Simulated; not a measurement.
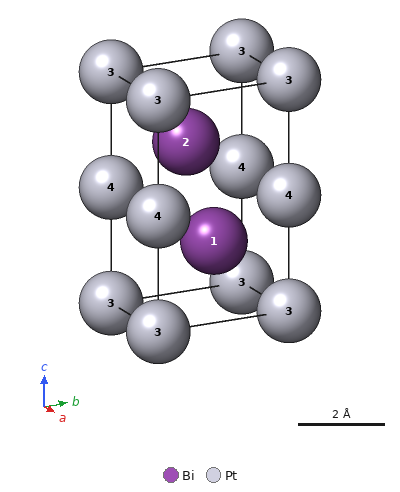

Fig. 1: The structure as given in the input (spheres-only view of the cell of the calculation, seen slightly off an axis; atoms are numbered from 1 in the order of the input). An atom can appear more than once, as a periodic image.

## BiPt: single-point calculation

BiPt (P6₃/mmc, 4 atoms in the cell), computed with DFT, revPBE, plane waves, PAW, no spin polarisation.

The structure derives from an entry of the Crystallography Open Database. Figures and captions count atoms from 1; the log counts them from 0 in places.

### The input
```yaml
crystal:
  lattice:
    - [4.314999682354, 0.0, 0.0]
    - [-2.157499841177, 3.73689934224, 0.0]
    - [0.0, 0.0, 5.489999385]
  atoms:
    - { symbol: Bi, position: [0.3333333333333, 0.6666666666667, 0.25] }
    - { symbol: Bi, position: [0.6666666666667, 0.3333333333333, 0.75] }
    - { symbol: Pt, position: [0.0, 0.0, 0.0] }
    - { symbol: Pt, position: [0.0, 0.0, 0.5] }
basis:
  ecutwfc: 420
  ecutrho_ratio: 4
kpoints:
  mp_grid: { grid: [12, 12, 8] }
hamiltonian:
  xc: revpbe
scf:
  occupations: { method: gaussian, width: 0.05 }
  mixing: { algorithm: broyden, beta: 0.5, ndim: 16 }
output:
  forces: true
  stress: true
```

Machine: 4 threads of Arm Neoverse V1, 24 GiB of memory available, shared host.

Launched with:
```bash
dft run input.yaml --threads 4 --pin off --max-ram 9216MiB --backend cpu --events-out ev --progress --plain --runs-dir out
```

### The program's output
```
Engine: dft, aarch64-unknown-linux-gnu
Pseudopotentials: kind: paw
Pseudopotential: Bi, paw, valence charge 15, recommended cutoff 420 eV (normal), Bi.paw
Pseudopotential: Pt, paw, valence charge 18, recommended cutoff 420 eV (normal), Pt.paw
Functional definition: revPBE
  parameter kappa = 1.245
  parameter beta = 0.06672455060314922
  exchange = pbe_x(kappa = kappa, mu = beta*pi^2/3)
  correlation = pbe_c(beta = beta)
Crystal: 4 atoms, lattice volume = 88.525 Å³
Basis set: ecut = 420 eV, 1753 PW (Γ), exchange–correlation on 60×60×80 points (8 copies of the dense FFT grid, shifted against one another)
Bands: 38, of which v1, the nominal top of the filled ones, is band 33 counted from 1 (32 counted from 0)
Symmetry: 24 space group operations
Space group: P63/mmc (ITA 194), of the structure as read, at distance tolerance 4.5e-5 Å
k-points: 95 of 1152
Non-local potential: Bi, projectors of the file, l = 0: 2, l = 1: 2, l = 2: 2, l = 3: 2
Non-local potential: Pt, projectors of the file, l = 0: 3, l = 1: 2, l = 2: 2, l = 3: 1
PAW form: soft (Blöchl's): semilocal exchange-correlation on the pseudo side does not see the compensation charge
PAW frozen core: Bi, regenerated for the run's functional, and the local potential with it (the file was generated under x = pbe(κ = 0.804, μ = 0.2195149727645171), c = pbe(β = 0.06672455060314922))
PAW frozen core: Pt, regenerated for the run's functional, and the local potential with it (the file was generated under x = pbe(κ = 0.804, μ = 0.2195149727645171), c = pbe(β = 0.06672455060314922))
PAW one-centre angular grid: Bi, 590 points (default); XC on 64 Gauss nodes
PAW one-centre angular grid: Pt, 590 points (default); XC on 64 Gauss nodes
Initial density: superposition of atomic densities (neutral atoms: chi_scale 0, normalization atom), corrected by the library's trained network
Initial wavefunctions: pseudopotential atomic-orbital guess
Functional: x = revpbe(κ = 1.245, μ = 0.2195149727645171), c = pbe(β = 0.06672455060314922)
SCF iter   1: F=—  HF=-49881.789417 eV  |F-HF|=—  |Δ(HF+E_count)|=         —  Δρ=2.47e-3  dr2=2.77e-3  ethr=1.77e-3  ⟨swp⟩=6.3  Hψ=13634  notcnv=0
preconditioner: auto → LDOS  [metal: Δε(μ)=0.027 eV  Ē_g=14.859 eV  σ=0.050 eV  W_gap=0.29  n_scr=22 (ndim 16)  ℏωp=27.9 eV  f_vac=0.017  D(μ)=1.51/eV (n_scr^D=8)  β=0.5 kept]
SCF iter   2: F=—  HF=-49881.790634 eV  |F-HF|=—  |Δ(HF+E_count)|=   1.22e-3  Δρ=9.48e-4  dr2=3.12e-4  ethr=4.20e-6  ⟨swp⟩=2.8  Hψ=7709  notcnv=0  κ⁻¹=1.0e0(r=1)
SCF iter   3: F=—  HF=-49881.790867 eV  |F-HF|=—  |Δ(HF+E_count)|=   2.33e-4  Δρ=3.08e-4  dr2=3.71e-5  ethr=4.73e-7  ⟨swp⟩=2.3  Hψ=5558  notcnv=0  κ⁻¹=3.3e-2(r=2)
SCF iter   4: F=—  HF=-49881.790911 eV  |F-HF|=—  |Δ(HF+E_count)|=   4.39e-5  Δρ=3.99e-5  dr2=4.81e-7  ethr=5.63e-8  ⟨swp⟩=2.0  Hψ=4943  notcnv=0  κ⁻¹=1.7e-3(r=3)
SCF iter   5: F=-49881.790912 eV  HF=-49881.790912 eV  |F-HF|=2.21e-7  |Δ(HF+E_count)|=   4.02e-7  Δρ=1.78e-5  dr2=9.93e-8  ethr=1.52e-10  ⟨swp⟩=5.0  Hψ=14136  notcnv=0
SCF 1 converged in 5 iterations: F = -49881.790912 eV  dr2 = 9.93e-8
  greatest PAW one-centre occupation: 1.000 electrons in one spin orbital (limit 2), on the Pt atom at site 3 (counted from 0), in its partial waves of l = 0
SCF converged after 5 iterations
Stability not checked: this state was not tested for a lower state beside it, because the mixer in use, unlike msr1, does not test its closes by its own steps (another_mixer; see scf.mixing.algorithm and scf.lower_state_search)
Free energy (F): -49881.790912 eV
Harris-Foulkes:  -49881.790912 eV  (|F-HF|=2.21e-7)
Internal energy: -49881.789039 eV  (E = F + TS)
E sigma→0 (E₀):  -49881.789976 eV
Entropy (-TS):   -0.001873 eV (-0.468 meV/atom)
Fermi energy:    16.462078 eV
--- Per-component energies (eV) ---
  E_band       = -536.304459
  E_kinetic    = 1889.381857
  E_local      = -6804.494782  (includes V_loc(G=0)·N_el)
  E_nonlocal   = 1522.640315
  E_hartree    = 2453.706807
  E_xc         = -829.180252
  E_vxc        = -897.346052  (∫ρ·V_xc dr)
  E_paw        = -40280.202859  (= ΣΔE_a)
  E_vpaw       = -1153.896242  (= ΣTr[D̂ρ^β])
  E_aug_tail   = -0.000434  (compensation charges beyond the density's cutoff)
  E_ewald      = -7833.667777
  E_core_change = 0.028085  (= ΣΔE_core)
  E_smearing   = -0.001873  (= −TS)
  E_closure    = -0.000000  (closes the sum)
  Σ components = -49881.790912   (vs F -49881.790912, Δ=0.00e0)
--- Forces (eV/Å), atoms counted from 1 ---
  atom   1  Bi    -0.00000000    -0.00000000     0.00000000
  atom   2  Bi     0.00000000     0.00000000     0.00000000
  atom   3  Pt     0.00000000    -0.00000000    -0.00000000
  atom   4  Pt     0.00000000     0.00000000     0.00000000
  max |Σ_I F_I| component: 4.63e-18 eV/Å
--- Stress (GPa, compression-positive) ---
       10.161703       0.000000       0.000000
       -0.000000      10.161703      -0.000000
        0.000000      -0.000000       9.876198
  P = ⅓ Tr σ = 10.0665 GPa (100.665 kbar)
```

### Results in brief

```csv
quantity,value
outcome,converged
space group (tolerance 0.01 Å),P6₃/mmc (194)
electrons treated,66
free energy,−49881.7909 eV
Fermi energy,16.462 eV
pressure,10.07 GPa
largest force (length of the vector),under 0.001 eV/Å
wall time,4.5 s (CPU time 16 s)
peak memory,0.54 GiB
```

Settings chosen away from the usual ones: hamiltonian.xc = "revpbe", scf.mixing.algorithm = "broyden", scf.mixing.beta = 0.5, scf.mixing.ndim = 16, kpoints.mp_grid.grid = [12, 12, 8]. Spin–orbit coupling is left out, which matters for Bi and Pt. The cell is under a pressure of 10.1 GPa at this level, so it is not at its equilibrium volume.
